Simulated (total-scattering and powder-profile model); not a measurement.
# What X-rays and neutrons weigh differently in LiMnF₄

LiMnF₄ in the orthorhombic space group Cmcm, with a = 5.916 Å, b = 8.167 Å and c = 6.431 Å (computed by DFT). Both functions were computed from this structure, cut at Q = 25 Å⁻¹.

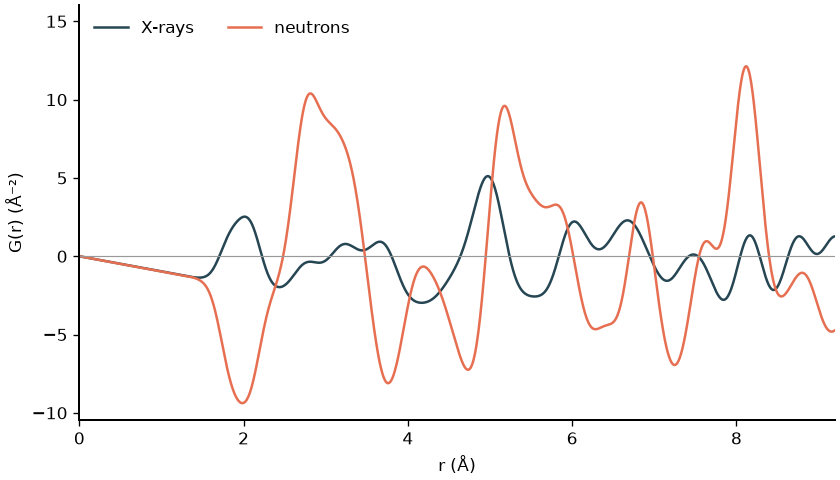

Every pair of atoms contributes at the same distance to both curves, but not with the same weight, since it counts by the product of what both atoms scatter. Mn–F pairs, nearest at 1.83 Å, have a weight of 1.98 with X-rays and −2.63 with neutrons (1 would be a pair of average scatterers). With a negative weight such pairs lower the curve where they lie. X-rays weigh atoms by their electrons (Mn 25, F 9 and Li 3), neutrons by nuclear scattering lengths (Mn −3.7 fm, F 5.7 fm and Li −1.9 fm). The structure is taken as given: this run doesn't tell whether it is the form that the compound takes at room conditions.
